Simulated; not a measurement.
System: RbCNO, space group Ima2 (No. 46).

Input of the run:
```
crystal:
  lattice:
    - [-3.6929065838, 3.1210592704, 3.1524471108]
    - [3.6929065838, -3.1210592704, 3.1524471108]
    - [3.6929065838, 3.1210592704, -3.1524471108]
  atoms:
    - { symbol: Rb, position: [0.2484309953, 0.2484309953, 0.0] }
    - { symbol: Rb, position: [0.2484309953, 0.7484309953, 0.5] }
    - { symbol: C, position: [0.7502545063, 0.001409681, 0.2488448252] }
    - { symbol: C, position: [0.7525648558, 0.501409681, 0.7511551748] }
    - { symbol: "N", position: [0.7528597679, 0.1365237795, 0.1163359884] }
    - { symbol: "N", position: [0.0201877911, 0.6365237795, 0.8836640116] }
    - { symbol: O, position: [0.7494340219, 0.8636345442, 0.3857994777] }
    - { symbol: O, position: [0.4778350666, 0.3636345442, 0.6142005223] }
kpoints:
  mp_grid: { grid: [6, 6, 6] }
hamiltonian:
  xc: r2scan
scf:
  occupations: { method: fixed }
dielectric: {}
```

Run as:
```bash
dft run input.yaml --threads 4 --pin off --max-ram 5529MiB --backend cpu --events-out ev --progress --plain --runs-dir out
```

Calculation: Born effective charges by linear response at the zone centre, in units of the proton charge, Cartesian axes of the given cell; DFT, r2SCAN, plane waves, PAW. Level: r2SCAN, no spin polarisation.

```tsv
setting	value
periodic directions	3
potentials	PAW
wave cutoff	500 eV
k mesh	6×6×6
```

Describe the result: the mean Born effective charge of each atom. The cases: Rb 1; Rb 2; C 1; C 2; N 1; N 2; O 1; O 2.

Rb 1 and Rb 2 share the largest size, 1.23 e, and the charges add up to 0.00 e. C 1 and C 2 are equally anisotropic; for C 1: its diagonal components run from 0.06 to 1.64 e. The Born charge xx, in e, is 1.229 for Rb 1, 1.229 for Rb 2, 0.056 for C 1, 0.056 for C 2, −0.800 for N 1, −0.800 for N 2, −0.486 for O 1 and −0.486 for O 2. The Born charge zz, in e, is 1.234 for Rb 1, 1.234 for Rb 2, 1.641 for C 1, 1.641 for C 2, −1.338 for N 1, −1.338 for N 2, −1.537 for O 1 and −1.537 for O 2.

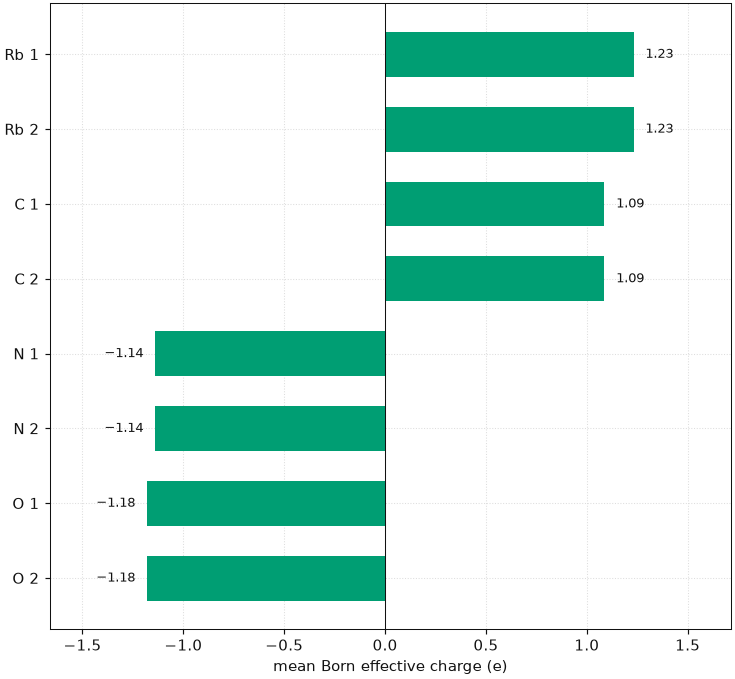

The run behind this (8 atoms in its input) took 2.1 min on 4 threads of AMD EPYC 9R45 (Zen 5), with a peak memory of 3.7 GiB. The host was shared, and the program was a development build.
